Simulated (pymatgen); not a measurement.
# CrC₆N₃H₁₂O₁₂: powder lines when the lattice is scaled

CrC₆N₃H₁₂O₁₂ in the trigonal space group R3, a = 7.941 Å and c = 21.519 Å. Kinematic patterns for X-rays of 0.7293 Å, computed for this cell and for copies with all axes scaled by −2.0 % and +2.0 %.

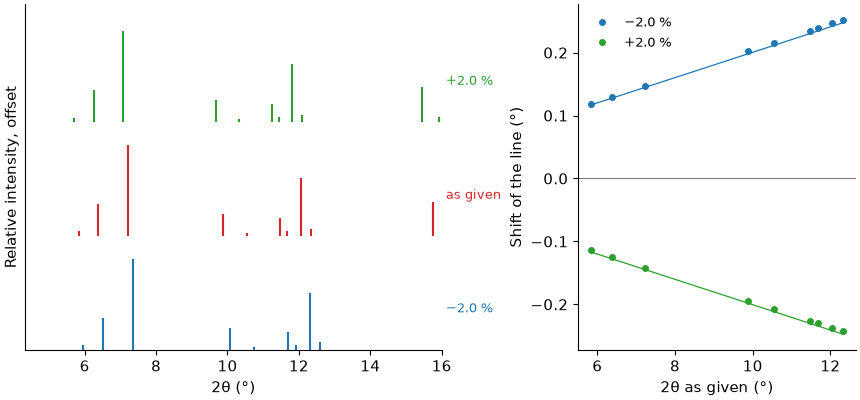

When every axis shrinks by 2.0 %, (003) at 5.83° moves by 0.12° and (021) at 12.33° by 0.25°. Differentiating Bragg's law gives Δ(2θ) = −2 tan θ · Δd/d (the curves on the right), so the same strain shifts lines at high angles most. That's why lattice constants are best taken from them.

Run times and hardware (pymatgen, X-ray powder pattern, CrH12C6N3O12): 3 runs, 11 to 70 s each, on 1 thread of Arm Neoverse N1, overloaded host.
